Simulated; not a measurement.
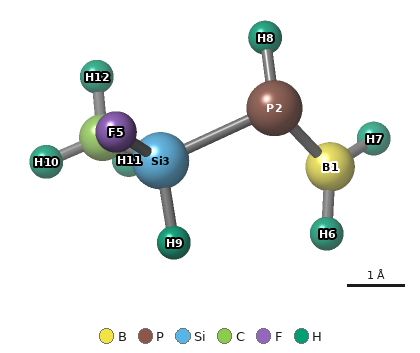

Fig. 1: The starting structure (ball-and-stick view, seen at a tilt; atoms are numbered from 1 in the order of the input).

**Run report: CH7BFPSi, molecular dynamics (part 1 of 2)**

The run: molecular dynamics of CH7BFPSi, SMILES BP[SiH](C)F. Method and program: RKS BLYP/6-31G*.

The geometry comes from this level: PBE0-D4/def2-TZVP. Figures and captions count atoms from 1; the log counts them from 0 in places.

## The input
```yaml
crystal:
  periodic: [false, false, false]
  atoms:
    - {symbol: B, position_ang: [-1.023343, 1.654377, 1.346053]}
    - {symbol: P, position_ang: [0.620775, 0.818041, 1.374062]}
    - {symbol: Si, position_ang: [0.889388, 0.032663, -0.693524]}
    - {symbol: C, position_ang: [-0.056814, -1.523119, -1.041702]}
    - {symbol: F, position_ang: [2.445279, -0.285791, -0.921472]}
    - {symbol: H, position_ang: [-1.270023, 2.389977, 0.438120]}
    - {symbol: H, position_ang: [-1.767244, 1.558624, 2.273511]}
    - {symbol: H, position_ang: [0.480604, -0.321576, 2.196441]}
    - {symbol: H, position_ang: [0.520611, 1.150606, -1.595315]}
    - {symbol: H, position_ang: [0.170497, -1.891149, -2.045490]}
    - {symbol: H, position_ang: [-1.130487, -1.332768, -0.974075]}
    - {symbol: H, position_ang: [0.197754, -2.304987, -0.322708]}
basis:
  gaussian: {orbitals: "6-31G*"}
hamiltonian: {xc: {name: BLYP}}
md: {timestep: 1 fs, n_steps: 20, ensemble: nvt_langevin, temperature: 500, initial_velocities: maxwell_boltzmann, friction: 0.01, seed: 599}
```

Launched with:
```bash
dft run in.yaml --threads 4 --pin off --events-out ev --progress --plain --max-ram 10444MiB
```

## Log
```
Functional definition: BLYP
  name "BLYP"
  cite "Becke, Phys. Rev. A 38, 3098 (1988) doi:10.1103/PhysRevA.38.3098"
  cite "Lee, Yang & Parr, Phys. Rev. B 37, 785 (1988) doi:10.1103/PhysRevB.37.785"
  parameter beta = 0.0042
  parameter a = 0.04918
  parameter b = 0.132
  parameter c = 0.2533
  parameter d = 0.349
  exchange = b88_x(beta = beta)
  correlation = lyp_c(a = a, b = b, c = c, d = d)
1164 factors; their error is unknown
mean field evaluation 1: about -21700.8586 eV, gradient 6.1e1 eV
mean field evaluation 2: about -21690.3069 eV, gradient 8.9e1 eV
mean field evaluation 4: about -21709.3051 eV, gradient 6.2e0 eV
mean field evaluation 8: about -21709.3068 eV, gradient 2.1e-1 eV
mean field evaluation 16: about -21709.3069 eV, gradient 5.1e-5 eV
mean field -21709.30692177 eV, -797.8023142784 hartree, gradient 5.1e-5 eV, S^2 0.000000; 0 other end points of the search recorded, 0 dependent functions left out
the calculation of the forces begins
reference -21709.30727952 eV, -797.8023274255 hartree; 28, 28 occupied and 69, 69 virtual orbitals, 1164 factors
md step     0: t =     0.00 fs  T =   458.3 K  F+E_penalty+E_count = -21709.30692177 eV  E_kin = 0.710930 eV  (28 SCF iters)
these checks for a lower state are left out or cut short: starts, cluster_reference, orbital_swaps, neighbouring_geometries, increment
1164 factors; their error is unknown
mean field -21709.21060976 eV, -797.7987748771 hartree, gradient 2.0e-5 eV, S^2 0.000000; 0 other end points of the search recorded, 0 dependent functions left out
[... from here on the field's lines of each further geometry are left out, up to the last ...]
md step     1: t =     1.00 fs  T =   398.8 K  F+E_penalty+E_count = -21709.21060976 eV  E_kin = 0.618650 eV  (29 SCF iters)
md step     2: t =     2.00 fs  T =   306.1 K  F+E_penalty+E_count = -21709.03273734 eV  E_kin = 0.474865 eV  (29 SCF iters)
md step     3: t =     3.00 fs  T =   281.2 K  F+E_penalty+E_count = -21708.97401341 eV  E_kin = 0.436141 eV  (30 SCF iters)
md step     4: t =     4.00 fs  T =   355.7 K  F+E_penalty+E_count = -21709.08344619 eV  E_kin = 0.551747 eV  (29 SCF iters)
md step     5: t =     5.00 fs  T =   406.9 K  F+E_penalty+E_count = -21709.18298329 eV  E_kin = 0.631160 eV  (30 SCF iters)
md step     6: t =     6.00 fs  T =   399.0 K  F+E_penalty+E_count = -21709.14631083 eV  E_kin = 0.618899 eV  (30 SCF iters)
md step     7: t =     7.00 fs  T =   318.6 K  F+E_penalty+E_count = -21709.00313232 eV  E_kin = 0.494246 eV  (30 SCF iters)
md step     8: t =     8.00 fs  T =   233.2 K  F+E_penalty+E_count = -21708.85442393 eV  E_kin = 0.361720 eV  (30 SCF iters)
md step     9: t =     9.00 fs  T =   203.3 K  F+E_penalty+E_count = -21708.78947424 eV  E_kin = 0.315415 eV  (30 SCF iters)
md step    10: t =    10.00 fs  T =   239.0 K  F+E_penalty+E_count = -21708.83056128 eV  E_kin = 0.370770 eV  (30 SCF iters)
md step    11: t =    11.00 fs  T =   304.9 K  F+E_penalty+E_count = -21708.92863109 eV  E_kin = 0.472861 eV  (30 SCF iters)
md step    12: t =    12.00 fs  T =   351.3 K  F+E_penalty+E_count = -21709.00055619 eV  E_kin = 0.544897 eV  (30 SCF iters)
md step    13: t =    13.00 fs  T =   362.8 K  F+E_penalty+E_count = -21708.99731418 eV  E_kin = 0.562774 eV  (30 SCF iters)
md step    14: t =    14.00 fs  T =   349.1 K  F+E_penalty+E_count = -21708.93663544 eV  E_kin = 0.541437 eV  (30 SCF iters)
md step    15: t =    15.00 fs  T =   326.1 K  F+E_penalty+E_count = -21708.86989582 eV  E_kin = 0.505873 eV  (31 SCF iters)
md step    16: t =    16.00 fs  T =   337.6 K  F+E_penalty+E_count = -21708.88272479 eV  E_kin = 0.523684 eV  (31 SCF iters)
md step    17: t =    17.00 fs  T =   412.2 K  F+E_penalty+E_count = -21708.98337735 eV  E_kin = 0.639318 eV  (31 SCF iters)
md step    18: t =    18.00 fs  T =   478.4 K  F+E_penalty+E_count = -21709.04960644 eV  E_kin = 0.742084 eV  (29 SCF iters)
md step    19: t =    19.00 fs  T =   425.0 K  F+E_penalty+E_count = -21708.98854151 eV  E_kin = 0.659154 eV  (31 SCF iters)
the calculation of the forces begins
reference -21708.88111275 eV, -797.7866660853 hartree; 28, 28 occupied and 69, 69 virtual orbitals, 1164 factors
1164 factors; their error is unknown
mean field evaluation 192: about -21708.8807 eV, gradient 5.9e-3 eV
mean field -21708.88074970 eV, -797.7866527435 hartree, gradient 1.1e-5 eV, S^2 0.000000; 1 other end points of the search recorded, 0 dependent functions left out
the calculation of the forces begins
reference -21708.88111275 eV, -797.7866660853 hartree; 28, 28 occupied and 69, 69 virtual orbitals, 1164 factors
md step    20: t =    20.00 fs  T =   322.3 K  F+E_penalty+E_count = -21708.88074970 eV  E_kin = 0.499949 eV  (30 SCF iters)
```

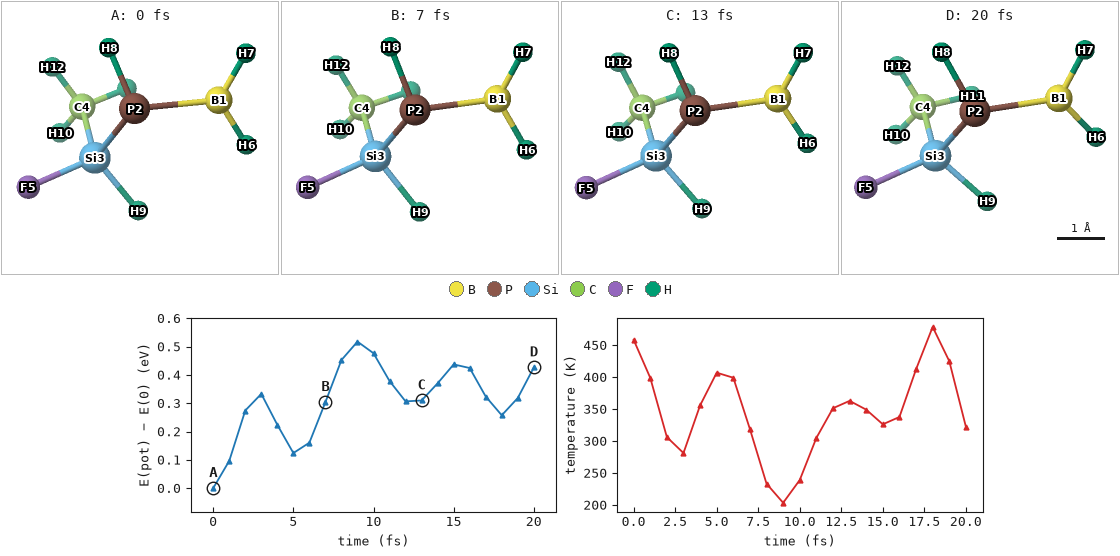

Fig. 2: Frames of the molecular dynamics (ball-and-stick, seen at a tilt) above the curves, on which the letters mark them. The trajectory kept here has 21 frames over 20 fs. The temperature starts at 458 K, ranges from 203 to 478 K and averages 355 K over the second half. The potential energy ends 0.426 eV above its first value. After an unweighted best fit of the last frame on the first, the root-mean-square displacement is 0.21 Å, and H8 has moved furthest (0.43 Å).

```
Total energy: -21708.88111275 eV, -797.7866660853 hartree
Atom 0 at    -1.042092     1.648920     1.315118 Å, force    -1.417258     0.625030    -0.095072 eV/Å
Atom 1 at     0.656270     0.866815     1.385334 Å, force     0.021536    -0.382621     0.672173 eV/Å
Atom 2 at     0.901770     0.020820    -0.655053 Å, force     0.843527    -1.174525    -0.371022 eV/Å
Atom 3 at    -0.124669    -1.548462    -1.221633 Å, force    -1.010487     2.662712    -0.879912 eV/Å
Atom 4 at     2.552147    -0.327462    -0.825087 Å, force    -1.526538     0.349294    -0.117095 eV/Å
Atom 5 at    -1.526542     2.382206     0.375153 Å, force     1.019966    -1.012422     0.965522 eV/Å
Atom 6 at    -1.782841     1.563327     2.292635 Å, force     0.479520     0.051323    -0.371512 eV/Å
Atom 7 at     0.737240    -0.214016     2.397502 Å, force    -0.341257     0.734650    -0.647375 eV/Å
Atom 8 at     0.424990     1.222725    -1.388876 Å, force     0.293030     0.070877    -0.407361 eV/Å
Atom 9 at     0.257139    -1.909659    -2.178277 Å, force     0.063534     0.042327    -0.443406 eV/Å
Atom 10 at    -1.238423    -1.231563    -1.355776 Å, force     1.592344    -0.514899     0.243588 eV/Å
Atom 11 at    -0.042738    -2.344946    -0.547625 Å, force    -0.017917    -1.451747     1.451472 eV/Å
Dipole moment:    -0.262693    -0.307887    -0.085335 e Å
```

## Trajectory as extended XYZ (Å, eV, eV/Å), 21 frames, from step=0 to step=20
```
12
Properties=species:S:1:pos:R:3:forces:R:3 step=0 time_fs=0.0 energy=-21709.30692 temperature=458.3
B    -1.0233    1.6544    1.3461   -0.2665   0.1472   0.0407
P     0.6208    0.8180    1.3741    0.2633   0.2010   0.1807
Si    0.8894    0.0327   -0.6935   -0.4624   0.3172  -0.0449
C    -0.0568   -1.5231   -1.0417   -0.1254  -0.0870  -0.0166
F     2.4453   -0.2858   -0.9215    1.1205  -0.2159  -0.1866
H    -1.2700    2.3900    0.4381   -0.0575   0.1032  -0.0830
H    -1.7672    1.5586    2.2735   -0.1082   0.0171   0.1082
H     0.4806   -0.3216    2.1964   -0.0100  -0.2504   0.2369
H     0.5206    1.1506   -1.5953   -0.0989   0.1946  -0.1257
H     0.1705   -1.8911   -2.0455    0.0435  -0.1510  -0.3088
H    -1.1305   -1.3328   -0.9741   -0.3556  -0.0006  -0.0007
H     0.1978   -2.3050   -0.3227    0.0572  -0.2754   0.1999
12
Properties=species:S:1:pos:R:3:forces:R:3 step=1 time_fs=1.0 energy=-21709.21061 temperature=398.8
B    -1.0236    1.6493    1.3411    0.3527  -0.7796   1.1694
P     0.6206    0.8202    1.3737    0.2910   0.2804   0.0832
Si    0.8880    0.0312   -0.6911   -0.2438   0.2563  -0.0788
C    -0.0608   -1.5193   -1.0521    0.8607  -1.0430  -0.2068
F     2.4480   -0.2852   -0.9178    1.0077  -0.2166  -0.1641
H    -1.2421    2.3634    0.4923   -0.4790   1.1872  -1.4607
H    -1.7365    1.5616    2.2755   -0.3715  -0.0347   0.3631
H     0.4841   -0.2940    2.2160   -0.0022  -0.4335   0.3221
H     0.5371    1.1616   -1.5826   -0.1450   0.1990  -0.1421
H     0.1515   -1.9106   -2.0729    0.0568   0.1078   0.2881
H    -1.1101   -1.3345   -0.9993   -1.2812   0.2097   0.1089
H     0.1779   -2.3246   -0.3174   -0.0463   0.2670  -0.2823
12
Properties=species:S:1:pos:R:3:forces:R:3 step=2 time_fs=2.0 energy=-21709.03274 temperature=306.1
B    -1.0247    1.6437    1.3374    0.8896  -1.6520   2.1216
P     0.6213    0.8224    1.3730    0.2821   0.2738   0.0859
Si    0.8868    0.0302   -0.6883   -0.0326   0.2105  -0.1703
C    -0.0643   -1.5160   -1.0630    1.3325  -1.7215  -0.2916
F     2.4514   -0.2848   -0.9139    0.8692  -0.2084  -0.1387
H    -1.2165    2.3482    0.5312   -0.8179   2.1783  -2.6354
H    -1.7093    1.5606    2.2779   -0.6102  -0.0676   0.5944
H     0.4923   -0.2680    2.2440    0.0175  -0.4994   0.3093
H     0.5504    1.1728   -1.5728   -0.1699   0.1688  -0.1205
H     0.1333   -1.9307   -2.0957    0.0896   0.3245   0.7172
H    -1.1028   -1.3306   -1.0210   -1.7296   0.3216   0.1712
H     0.1605   -2.3385   -0.3122   -0.1203   0.6715  -0.6432
12
Properties=species:S:1:pos:R:3:forces:R:3 step=3 time_fs=3.0 energy=-21708.97401 temperature=281.2
B    -1.0252    1.6368    1.3351    1.0561  -1.7384   2.2263
P     0.6231    0.8248    1.3725    0.2610   0.1630   0.1990
Si    0.8853    0.0295   -0.6847    0.1689   0.1954  -0.3358
C    -0.0675   -1.5145   -1.0749    1.1344  -1.9478  -0.2649
F     2.4555   -0.2843   -0.9096    0.7031  -0.1950  -0.1072
H    -1.1988    2.3518    0.5426   -0.8927   2.3506  -2.8270
H    -1.6885    1.5613    2.2847   -0.7403  -0.0787   0.6917
H     0.5023   -0.2465    2.2762    0.0477  -0.4448   0.1988
H     0.5629    1.1874   -1.5644   -0.1779   0.0832  -0.0551
H     0.1168   -1.9461   -2.1124    0.1409   0.4457   0.9226
H    -1.1096   -1.3208   -1.0396   -1.5476   0.3075   0.1910
H     0.1442   -2.3427   -0.3100   -0.1537   0.8592  -0.8394
12
Properties=species:S:1:pos:R:3:forces:R:3 step=4 time_fs=4.0 energy=-21709.08345 temperature=355.7
B    -1.0251    1.6283    1.3340    0.8189  -0.8520   1.4456
P     0.6257    0.8275    1.3720    0.2440  -0.0186   0.3952
Si    0.8836    0.0294   -0.6807    0.3632   0.1887  -0.5427
C    -0.0693   -1.5153   -1.0873    0.2813  -1.7019  -0.1248
F     2.4603   -0.2839   -0.9054    0.5150  -0.1731  -0.0726
H    -1.1886    2.3769    0.5257   -0.7232   1.5156  -1.9133
H    -1.6755    1.5638    2.2981   -0.7154  -0.0656   0.5729
H     0.5147   -0.2302    2.3091    0.0796  -0.3064   0.0163
H     0.5741    1.2050   -1.5561   -0.1745  -0.0426   0.0331
H     0.1054   -1.9560   -2.1201    0.1840   0.4634   0.8819
H    -1.1310   -1.3048   -1.0527   -0.7391   0.1564   0.1546
H     0.1262   -2.3389   -0.3141   -0.1338   0.8360  -0.8462
12
Properties=species:S:1:pos:R:3:forces:R:3 step=5 time_fs=5.0 energy=-21709.18298 temperature=406.9
B    -1.0250    1.6194    1.3337    0.4073   0.3910   0.4708
P     0.6286    0.8304    1.3714    0.2295  -0.2202   0.6333
Si    0.8818    0.0293   -0.6764    0.5603   0.1805  -0.7700
C    -0.0703   -1.5180   -1.0991   -0.7905  -1.0608   0.0879
F     2.4659   -0.2845   -0.9011    0.2985  -0.1402  -0.0350
H    -1.1817    2.4175    0.4900   -0.4965   0.2905  -0.6093
H    -1.6688    1.5658    2.3179   -0.5683  -0.0339   0.2619
H     0.5274   -0.2182    2.3404    0.1070  -0.1327  -0.1997
H     0.5823    1.2226   -1.5484   -0.1612  -0.1866   0.1280
H     0.0966   -1.9596   -2.1184    0.2417   0.3678   0.5717
H    -1.1601   -1.2855   -1.0629    0.2440  -0.0582   0.0972
H     0.1071   -2.3293   -0.3274   -0.0718   0.6028  -0.6366
12
Properties=species:S:1:pos:R:3:forces:R:3 step=6 time_fs=6.0 energy=-21709.14631 temperature=399.0
B    -1.0243    1.6112    1.3338   -0.0389   1.4103  -0.1237
P     0.6307    0.8336    1.3709    0.2384  -0.4262   0.8687
Si    0.8796    0.0292   -0.6722    0.7735   0.1446  -0.9895
C    -0.0713   -1.5220   -1.1114   -1.6454  -0.1889   0.3206
F     2.4725   -0.2856   -0.8969    0.0496  -0.0972   0.0065
H    -1.1770    2.4605    0.4481   -0.3354  -0.7204   0.4456
H    -1.6675    1.5678    2.3428   -0.3350   0.0027  -0.1816
H     0.5368   -0.2100    2.3676    0.1295   0.0411  -0.4102
H     0.5876    1.2384   -1.5395   -0.1459  -0.3097   0.2012
H     0.0885   -1.9609   -2.1119    0.3277   0.1885   0.0624
H    -1.1858   -1.2676   -1.0741    0.9671  -0.2383   0.0490
H     0.0882   -2.3147   -0.3464    0.0151   0.1934  -0.2491
```

Time and hardware: a run of the calculation behind this (12 atoms in its input) took 22 s on 4 threads of Arm Neoverse V2. The host was shared with other jobs. The program was a development build.
